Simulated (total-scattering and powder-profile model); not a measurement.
# Ripples and resolution in the pair distribution function of Zn₃Au

Zn₃Au in the hexagonal space group P6₃/mmc, a = 5.464 Å and c = 4.603 Å (computed by DFT). G(r) was computed from the structure for X-rays, with the data cut at Q = 12, 16 and 27 Å⁻¹.

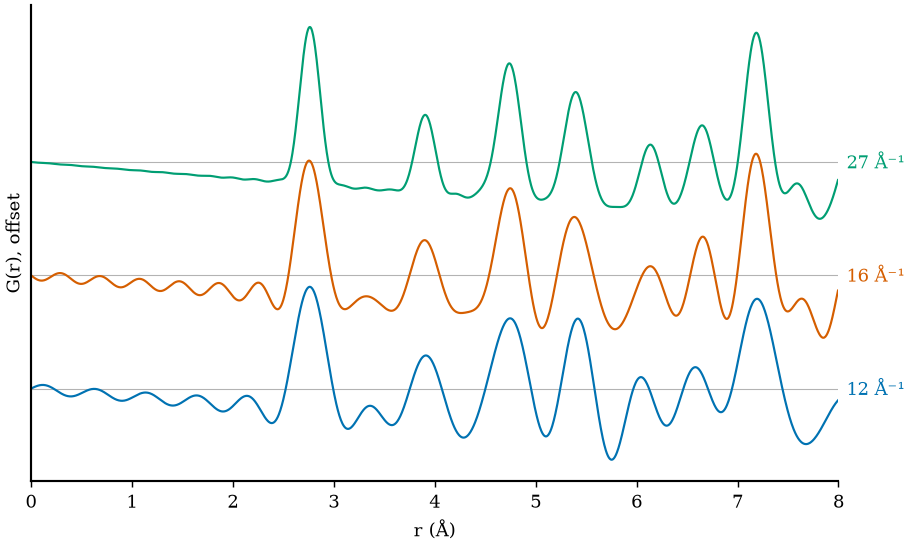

Two distances can be told apart only if they differ by about π/Q_max, which is 0.26 Å at 12 Å⁻¹ and 0.12 Å at 27 Å⁻¹. Thermal motion sets another limit: the pairs at the first distance alone give a peak about 0.22 Å wide, however far the data go. The cut also leaves ripples around every peak, with a period of about 2π/Q_max, 0.52 Å in the lowest curve. They are no distances, though they look like small peaks. The run says nothing on whether this crystal structure is the stable one.
